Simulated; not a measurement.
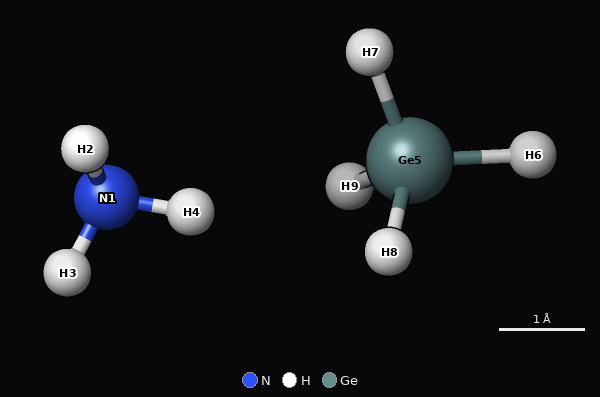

The structure as given in the input (ball-and-stick view, seen at a tilt; atoms are numbered from 1 in the order of the input). Sticks mark near contacts. Bond lengths as drawn: Ge–H 1.48 to 1.49 Å and H–N 1.01 Å.

**Geometry relaxation, with input and output: GeNH7**

GeNH7, SMILES N.[GeH4], computed with RKS PBE-D4/def2-SVP.

Figures and captions count atoms from 1; the log counts them from 0 in places.

**Log**
```
Functional definition: PBE
  name "PBE"
  cite "Perdew, Burke & Ernzerhof, Phys. Rev. Lett. 77, 3865 (1996) doi:10.1103/PhysRevLett.77.3865"
  parent pbe
  parameter kappa = 0.804
  parameter beta = 0.06672455060314922
  exchange = pbe_x(kappa = kappa, mu = beta*pi^2/3)
  correlation = pbe_c(beta = beta)
929 factors; their error is unknown
mean field evaluation 1: about -58095.1907 eV, gradient 6.1e1 eV
mean field evaluation 2: about -58073.3189 eV, gradient 1.1e2 eV
mean field evaluation 4: about -58102.3275 eV, gradient 3.4e0 eV
mean field evaluation 8: about -58102.3508 eV, gradient 5.8e-2 eV
mean field evaluation 16: about -58102.3013 eV, gradient 2.5e-5 eV
mean field -58102.30131357 eV, -2135.2201901192 hartree, gradient 2.5e-5 eV, S^2 0.000000; 0 other end points of the search recorded, 0 dependent functions left out
the calculation of the forces begins
reference -58102.30135143 eV, -2135.2201915109 hartree; 23, 23 occupied and 58, 58 virtual orbitals, 929 factors
relax step   1: F+E_penalty+E_count = -58102.38810937 eV  Δ(F+E_penalty+E_count) = +0.000e0 eV  max|allowed force component| = 1.193e0 eV/Å  Δτ_max = 0.0000 Å  (24 SCF iters, accepted)
these checks for a lower state are left out or cut short: starts, cluster_reference, orbital_swaps, neighbouring_geometries, increment
929 factors; their error is unknown
mean field -58102.48799839 eV, -2135.2270506601 hartree, gradient 9.1e-6 eV, S^2 0.000000; 0 other end points of the search recorded, 0 dependent functions left out
[... from here on the field's lines of each further geometry are left out, up to the last ...]
relax step   2: F+E_penalty+E_count = -58102.57515218 eV  Δ(F+E_penalty+E_count) = -1.870e-1 eV  max|allowed force component| = 5.920e-1 eV/Å  Δτ_max = 0.1949 Å  (24 SCF iters, accepted)
relax step   3: F+E_penalty+E_count = -58102.60848050 eV  Δ(F+E_penalty+E_count) = -3.333e-2 eV  max|allowed force component| = 8.108e-1 eV/Å  Δτ_max = 0.1950 Å  (26 SCF iters, accepted)
relax step   4: F+E_penalty+E_count = -58102.64882343 eV  Δ(F+E_penalty+E_count) = -4.034e-2 eV  max|allowed force component| = 1.217e-1 eV/Å  Δτ_max = 0.2000 Å  (26 SCF iters, accepted)
relax step   5: F+E_penalty+E_count = -58102.65944342 eV  Δ(F+E_penalty+E_count) = -1.062e-2 eV  max|allowed force component| = 1.216e-1 eV/Å  Δτ_max = 0.0908 Å  (26 SCF iters, accepted)
relax step   6: F+E_penalty+E_count = -58102.68058338 eV  Δ(F+E_penalty+E_count) = -2.114e-2 eV  max|allowed force component| = 1.184e-1 eV/Å  Δτ_max = 0.2000 Å  (25 SCF iters, accepted)
relax step   7: F+E_penalty+E_count = -58102.65148792 eV  Δ(F+E_penalty+E_count) = +2.910e-2 eV  max|allowed force component| = 1.334e0 eV/Å  Δτ_max = 0.1912 Å  (26 SCF iters, rejected (line search))
relax step   8: F+E_penalty+E_count = -58102.68949467 eV  Δ(F+E_penalty+E_count) = -8.911e-3 eV  max|allowed force component| = 1.104e-1 eV/Å  Δτ_max = 0.0914 Å  (26 SCF iters, accepted)
relax step   9: F+E_penalty+E_count = -58102.69677302 eV  Δ(F+E_penalty+E_count) = -7.278e-3 eV  max|allowed force component| = 3.230e-1 eV/Å  Δτ_max = 0.0994 Å  (27 SCF iters, accepted)
relax step  10: F+E_penalty+E_count = -58102.70860921 eV  Δ(F+E_penalty+E_count) = -1.184e-2 eV  max|allowed force component| = 2.748e-2 eV/Å  Δτ_max = 0.1323 Å  (25 SCF iters, accepted)
relax step  11: F+E_penalty+E_count = -58102.69249179 eV  Δ(F+E_penalty+E_count) = +1.612e-2 eV  max|allowed force component| = 8.204e-1 eV/Å  Δτ_max = 0.1769 Å  (26 SCF iters, rejected (line search))
relax step  12: F+E_penalty+E_count = -58102.71191487 eV  Δ(F+E_penalty+E_count) = -3.306e-3 eV  max|allowed force component| = 1.041e-1 eV/Å  Δτ_max = 0.0753 Å  (27 SCF iters, accepted)
relax step  13: F+E_penalty+E_count = -58102.71279696 eV  Δ(F+E_penalty+E_count) = -8.821e-4 eV  max|allowed force component| = 1.870e-1 eV/Å  Δτ_max = 0.0985 Å  (28 SCF iters, accepted)
the calculation of the forces begins
reference -58102.61593275 eV, -2135.2317521608 hartree; 23, 23 occupied and 58, 58 virtual orbitals, 929 factors
relax step  14: F+E_penalty+E_count = -58102.71478902 eV  Δ(F+E_penalty+E_count) = -1.992e-3 eV  max|allowed force component| = 8.389e-3 eV/Å  Δτ_max = 0.0323 Å  (26 SCF iters, accepted)
```

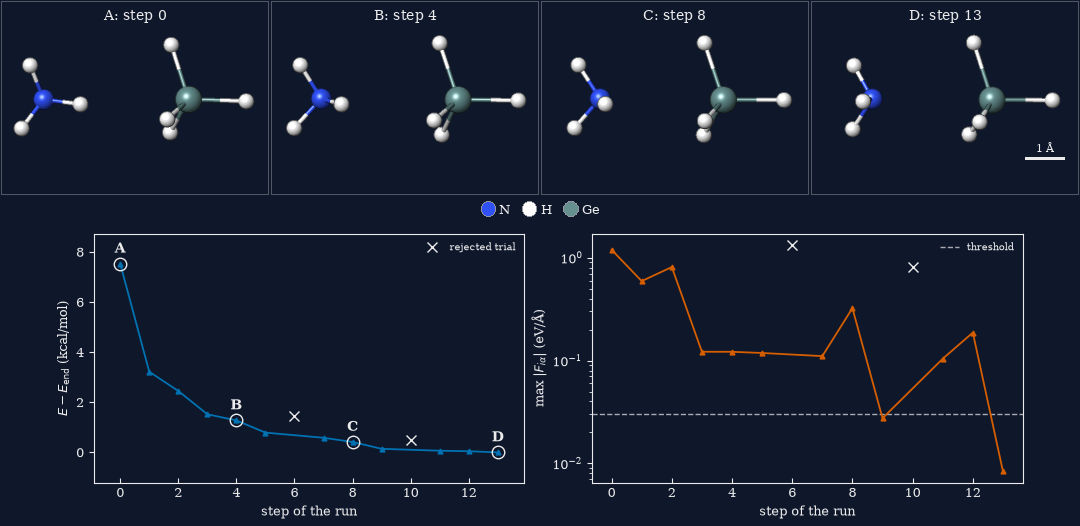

Frames of the relaxation (ball-and-stick view, seen on its broad side) above the curves, on which the letters mark them (the first geometry is step 0 here and step 1 in the log).

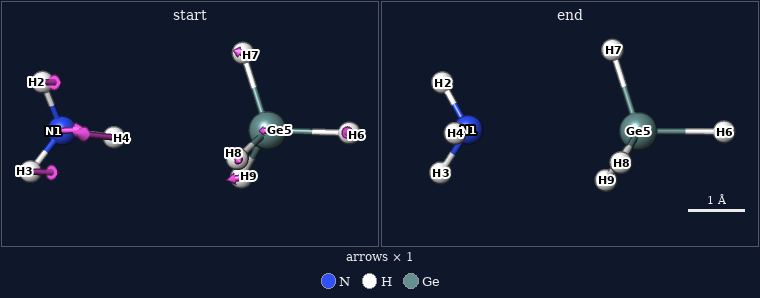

Before (left) and after (right) the relaxation, at one scale (ball-and-stick view, seen on its broad side). The pink arrows give the displacements, at true length. The energy falls by 7.53 kcal/mol in 13 geometry steps. Largest force component: 1.2 eV/Å at the start, 0.0084 eV/Å at the end. The line search rejected the trial steps at points 6, 10 (counted from 0) and went back. The largest move after the best rigid fit is that of H4, 1.14 Å. By element the largest moves are H 1.14 Å, N 0.53 Å, Ge 0.17 Å. Among the contacts that change: Ge5–H6 1.484 → 1.563 Å, Ge5–H7 1.482 → 1.546 Å, Ge5–H8 1.490 → 1.546 Å, N1–H2 1.013 → 1.029 Å. Among the angles that change: H6–Ge5–H7 109.7° → 107.3°, H7–Ge5–H8 109.2° → 111.5°, H2–N1–H3 107.6° → 105.3°. (Atoms are counted from 1 in the order of the input.)

```
929 factors; their error is unknown
mean field -58102.61589453 eV, -2135.2317507563 hartree, gradient 2.4e-5 eV, S^2 0.000000; 1 other end points of the search recorded, 0 dependent functions left out
the calculation of the forces begins
reference -58102.61593275 eV, -2135.2317521608 hartree; 23, 23 occupied and 58, 58 virtual orbitals, 929 factors
Total energy: -58102.71482724 eV, -2135.2353864665 hartree
Atom 0 at     0.023214     0.018881    -1.607665 Å, force    -0.000627     0.001227    -0.008389 eV/Å
Atom 1 at     0.543230    -0.756680    -2.041074 Å, force    -0.000889    -0.002614     0.003470 eV/Å
Atom 2 at    -0.900409     0.014989    -2.062327 Å, force    -0.001411     0.000121     0.004535 eV/Å
Atom 3 at     0.486114     0.875922    -1.940789 Å, force     0.001657    -0.000428    -0.000130 eV/Å
Atom 4 at    -0.030395    -0.031029     1.493497 Å, force    -0.000687     0.000304    -0.003719 eV/Å
Atom 5 at    -0.041745    -0.035637     3.056389 Å, force    -0.001216    -0.001979     0.003727 eV/Å
Atom 6 at     1.114852    -0.964639     1.038978 Å, force     0.001069     0.001058     0.000054 eV/Å
Atom 7 at     0.213002     1.427523     1.041963 Å, force    -0.000416     0.001763     0.002527 eV/Å
Atom 8 at    -1.407963    -0.549431     1.020927 Å, force     0.002519     0.000549    -0.002076 eV/Å
Dipole moment:     0.019037     0.022358    -0.619880 e Å
```

**Trajectory as extended XYZ (Å, eV, eV/Å), 14 frames, from step=1 to step=14**
```
9
Properties=species:S:1:pos:R:3:forces:R:3 step=1 energy=-58102.38811
N    -0.1566   -0.2383   -2.0541   -0.5536  -0.8250   0.2117
H     0.7570   -0.4396   -2.4418    0.5683  -0.0008  -0.2105
H    -0.6058    0.4364   -2.6613   -0.1878   0.4570  -0.3245
H    -0.0151    0.2079   -1.1539    0.2034   0.4240   0.3027
Ge   -0.0018   -0.0049    1.6615    0.0214   0.0665   0.0430
H     0.0955    0.2324    3.1231    0.0691   0.1615   1.1934
H     1.0423   -0.9694    1.2413    0.8546  -0.7956  -0.3508
H     0.2278    1.2959    0.9722    0.1667   0.9530  -0.5859
H    -1.3434   -0.5205    1.3129   -1.1421  -0.4406  -0.2791
9
Properties=species:S:1:pos:R:3:forces:R:3 step=2 energy=-58102.57515
N    -0.1526   -0.2300   -2.0116   -0.1498   0.0629   0.5708
H     0.7397   -0.4737   -2.4541    0.1387   0.0649  -0.0268
H    -0.6500    0.3696   -2.6833    0.0576   0.0577   0.0633
H     0.0817    0.3721   -1.1945   -0.0140  -0.1336  -0.5920
Ge   -0.0090   -0.0160    1.6725   -0.0208  -0.0251  -0.0605
H     0.0934    0.2274    3.1812    0.0252   0.0554   0.2758
H     1.0672   -1.0123    1.2355    0.1923  -0.1915  -0.0665
H     0.2257    1.3118    0.9356    0.0353   0.2154  -0.1222
H    -1.3961   -0.5490    1.3185   -0.2646  -0.1062  -0.0421
9
Properties=species:S:1:pos:R:3:forces:R:3 step=3 energy=-58102.60848
N    -0.1411   -0.2138   -1.9476    0.1807   0.6916   0.5645
H     0.7173   -0.5016   -2.4417   -0.0155   0.0429   0.0535
H    -0.6920    0.2984   -2.6606    0.1338  -0.0746   0.2300
H     0.1795    0.5263   -1.2631   -0.2714  -0.6225  -0.8108
Ge   -0.0196   -0.0328    1.6615   -0.0121  -0.0204  -0.0790
H     0.0928    0.2268    3.1845    0.0036   0.0048   0.0158
H     1.0699   -1.0417    1.2290   -0.0109  -0.0103   0.0071
H     0.2189    1.3088    0.9177   -0.0066  -0.0050   0.0031
H    -1.4257   -0.5704    1.3201   -0.0015  -0.0065   0.0158
9
Properties=species:S:1:pos:R:3:forces:R:3 step=4 energy=-58102.64882
N    -0.0948   -0.1726   -1.9056    0.0253   0.0945   0.0606
H     0.7075   -0.5223   -2.4500   -0.0010  -0.0040   0.0403
H    -0.7304    0.2266   -2.6136    0.0125  -0.0183   0.0809
H     0.2744    0.6449   -1.3932   -0.0232  -0.0532  -0.1217
Ge   -0.0374   -0.0455    1.6653    0.0110  -0.0101  -0.0796
H     0.1155    0.2221    3.1850   -0.0029   0.0013   0.0202
H     1.0369   -1.0644    1.2213   -0.0030  -0.0073  -0.0025
H     0.1820    1.2944    0.9167   -0.0001   0.0078   0.0024
H    -1.4537   -0.5833    1.3739   -0.0185  -0.0106  -0.0004
9
Properties=species:S:1:pos:R:3:forces:R:3 step=5 energy=-58102.65944
N    -0.0746   -0.1479   -1.8706    0.0056  -0.0883   0.0894
H     0.7031   -0.5340   -2.4241   -0.0091  -0.0101  -0.0055
H    -0.7578    0.1849   -2.5631   -0.0555  -0.0102  -0.0474
H     0.3049    0.7088   -1.4501    0.0670   0.1175   0.0216
Ge   -0.0386   -0.0497    1.6564   -0.0119  -0.0256  -0.1216
H     0.1087    0.2180    3.1781    0.0061   0.0014   0.0040
H     1.0258   -1.0776    1.2102    0.0140  -0.0044   0.0186
H     0.1844    1.2844    0.8996    0.0029   0.0197   0.0325
H    -1.4558   -0.5870    1.3637   -0.0192   0.0001   0.0085
9
Properties=species:S:1:pos:R:3:forces:R:3 step=6 energy=-58102.68058
N    -0.0386   -0.0995   -1.7975    0.0391   0.1023  -0.0140
H     0.6663   -0.5894   -2.3696   -0.0386   0.0194   0.0536
H    -0.8144    0.0988   -2.4493    0.0673  -0.0058   0.0865
H     0.3821    0.8225   -1.5953   -0.0679  -0.1184  -0.0664
Ge   -0.0430   -0.0549    1.6276    0.0093   0.0241  -0.0648
H     0.0801    0.1710    3.1632   -0.0106  -0.0151  -0.0244
H     1.0328   -1.0723    1.1873    0.0133  -0.0097   0.0017
H     0.1923    1.3064    0.9271    0.0032   0.0088   0.0260
H    -1.4578   -0.5826    1.3063   -0.0151  -0.0056   0.0019
9
Properties=species:S:1:pos:R:3:forces:R:3 step=7 energy=-58102.65149 accepted=F
N    -0.0025   -0.0450   -1.7039    0.2404   0.9099  -0.7009
H     0.6319   -0.6458   -2.2733   -0.1722   0.2892   0.3126
H    -0.8609    0.0206   -2.3067    0.5933   0.1172   0.4875
H     0.4453    0.9275   -1.7420   -0.6721  -1.3336  -0.0540
Ge   -0.0439   -0.0571    1.5706    0.0158   0.0676   0.0390
H     0.0460    0.1191    3.1185    0.0044  -0.0108  -0.0093
H     1.0404   -1.0734    1.1488    0.0083   0.0102  -0.0332
H     0.2035    1.3372    0.9395   -0.0105  -0.0574   0.0200
H    -1.4599   -0.5831    1.2484   -0.0073   0.0075  -0.0618
9
Properties=species:S:1:pos:R:3:forces:R:3 step=8 energy=-58102.68949
N    -0.0392   -0.0965   -1.7209    0.0564   0.1104  -0.0195
H     0.6518   -0.6152   -2.2831   -0.0268  -0.0204   0.0317
H    -0.8224    0.0824   -2.3660   -0.0332  -0.0525   0.0185
H     0.3879    0.8320   -1.5833    0.0069  -0.0350   0.0030
Ge   -0.0382   -0.0480    1.5533   -0.0169  -0.0008   0.0769
H     0.0616    0.1365    3.0968    0.0073   0.0010   0.0251
H     1.0505   -1.0631    1.1364   -0.0076   0.0299  -0.0514
H     0.2042    1.3480    0.9241   -0.0037  -0.0495  -0.0219
H    -1.4564   -0.5762    1.2426    0.0177   0.0168  -0.0624
9
Properties=species:S:1:pos:R:3:forces:R:3 step=9 energy=-58102.69677
N    -0.0278   -0.0724   -1.6519    0.1565   0.3075  -0.1866
H     0.6306   -0.6514   -2.1992   -0.0673   0.0481   0.0955
H    -0.8428    0.0482   -2.2750    0.0368  -0.0377   0.0883
H     0.4132    0.8685   -1.6299   -0.1271  -0.3230  -0.0051
Ge   -0.0401   -0.0486    1.5322    0.0094   0.0364  -0.1085
H     0.0497    0.1055    3.0825   -0.0203  -0.0273  -0.0224
H     1.0567   -1.0378    1.0726   -0.0099   0.0015   0.0377
H     0.2091    1.3517    0.9140   -0.0064  -0.0119   0.0575
H    -1.4487   -0.5639    1.1545    0.0282   0.0064   0.0436
9
Properties=species:S:1:pos:R:3:forces:R:3 step=10 energy=-58102.70861
N    -0.0083   -0.0348   -1.6436    0.0130   0.0010  -0.0248
H     0.5946   -0.6971   -2.1524   -0.0019  -0.0024   0.0248
H    -0.8707    0.0252   -2.2031   -0.0112   0.0006   0.0215
H     0.4475    0.8816   -1.7570    0.0006  -0.0005  -0.0106
Ge   -0.0349   -0.0398    1.5218   -0.0024  -0.0011  -0.0275
H     0.0089    0.0466    3.0803   -0.0030  -0.0069  -0.0093
H     1.0798   -1.0098    1.0691    0.0065  -0.0017   0.0067
H     0.2142    1.3855    0.9741    0.0019   0.0115   0.0160
H    -1.4311   -0.5575    1.1106   -0.0036  -0.0005   0.0033
9
Properties=species:S:1:pos:R:3:forces:R:3 step=11 energy=-58102.69249 accepted=F
N     0.0300    0.0150   -1.5869    0.1381   0.2561  -0.6184
H     0.5497   -0.7580   -2.0531   -0.1407   0.3858   0.2131
H    -0.9119   -0.0094   -2.0347    0.4899   0.1783   0.2011
H     0.4951    0.9042   -1.9096   -0.4958  -0.8204   0.1871
Ge   -0.0350   -0.0335    1.4770    0.0535   0.0654   0.0499
H    -0.0381   -0.0265    3.0443   -0.0138  -0.0121  -0.0500
H     1.1077   -0.9714    1.0260   -0.0014  -0.0072   0.0073
H     0.2186    1.4266    1.0240   -0.0197  -0.0447   0.0138
H    -1.4162   -0.5471    1.0128   -0.0102  -0.0012  -0.0039
9
Properties=species:S:1:pos:R:3:forces:R:3 step=12 energy=-58102.71191
N    -0.0020   -0.0157   -1.6125    0.0747   0.0179  -0.0857
H     0.5672   -0.7308   -2.0909   -0.0175   0.0584   0.0558
H    -0.8886    0.0107   -2.1366    0.0110   0.0333   0.0328
H     0.4638    0.8828   -1.8160   -0.0603  -0.1041  -0.0068
Ge   -0.0288   -0.0329    1.4957   -0.0214   0.0126   0.0085
H    -0.0213    0.0011    3.0594    0.0032  -0.0023  -0.0207
H     1.1032   -0.9845    1.0462    0.0053   0.0029   0.0000
H     0.2219    1.4151    1.0081    0.0017  -0.0184   0.0087
H    -1.4155   -0.5458    1.0465    0.0034  -0.0003   0.0076
9
Properties=species:S:1:pos:R:3:forces:R:3 step=13 energy=-58102.71280
N     0.0220    0.0155   -1.6073    0.0435   0.0441  -0.1568
H     0.5573   -0.7439   -2.0570   -0.0197   0.0828   0.0601
H    -0.8953    0.0055   -2.0804    0.0828   0.0523   0.0530
H     0.4819    0.8908   -1.9125   -0.1141  -0.1870   0.0423
Ge   -0.0366   -0.0372    1.4942    0.0498   0.0600   0.0085
H    -0.0263   -0.0159    3.0580   -0.0128  -0.0122  -0.0114
H     1.1031   -0.9778    1.0404   -0.0084  -0.0126  -0.0004
H     0.2158    1.4150    1.0206   -0.0180  -0.0223   0.0154
H    -1.4219   -0.5520    1.0439   -0.0031  -0.0052  -0.0109
9
Properties=species:S:1:pos:R:3:forces:R:3 step=14 energy=-58102.71479
N     0.0232    0.0189   -1.6077   -0.0006   0.0012  -0.0084
H     0.5432   -0.7567   -2.0411   -0.0009  -0.0026   0.0035
H    -0.9004    0.0150   -2.0623   -0.0014   0.0001   0.0045
H     0.4861    0.8759   -1.9408    0.0017  -0.0004  -0.0001
Ge   -0.0304   -0.0310    1.4935   -0.0007   0.0003  -0.0037
H    -0.0417   -0.0356    3.0564   -0.0012  -0.0020   0.0037
H     1.1149   -0.9646    1.0390    0.0011   0.0011   0.0001
H     0.2130    1.4275    1.0420   -0.0004   0.0018   0.0025
H    -1.4080   -0.5494    1.0209    0.0025   0.0005  -0.0021
```

This output came from the following input.

**The input**
```yaml
crystal:
  periodic: [false, false, false]
  atoms:
    - {symbol: N, position_ang: [-0.156600, -0.238300, -2.054100]}
    - {symbol: H, position_ang: [0.757000, -0.439600, -2.441800]}
    - {symbol: H, position_ang: [-0.605800, 0.436400, -2.661300]}
    - {symbol: H, position_ang: [-0.015100, 0.207900, -1.153900]}
    - {symbol: Ge, position_ang: [-0.001800, -0.004900, 1.661500]}
    - {symbol: H, position_ang: [0.095500, 0.232400, 3.123100]}
    - {symbol: H, position_ang: [1.042300, -0.969400, 1.241300]}
    - {symbol: H, position_ang: [0.227800, 1.295900, 0.972200]}
    - {symbol: H, position_ang: [-1.343400, -0.520500, 1.312900]}
basis:
  gaussian: {orbitals: def2-SVP}
hamiltonian: {xc: pbe, dispersion: d4}
relax: {f_tol: 0.03, max_steps: 250}
```

Command:
```bash
dft run in.yaml --threads 4 --pin off --events-out ev --progress --plain --max-ram 9574MiB
```

**Results in brief**

```tsv
quantity	value
outcome	converged
total energy	−58102.7148 eV
mean-field energy	−58102.6159 eV
dispersion energy	−0.0989 eV
SCF solution under orbital rotations	stable
largest force (length of the vector) at the end	0.009 eV/Å
dipole moment	2.98 D
hardware	4 threads of Intel Xeon @ 2.50GHz, 31 GiB of memory available, shared host
wall time	9 s (CPU time 29 s)
peak memory	0.14 GiB
```
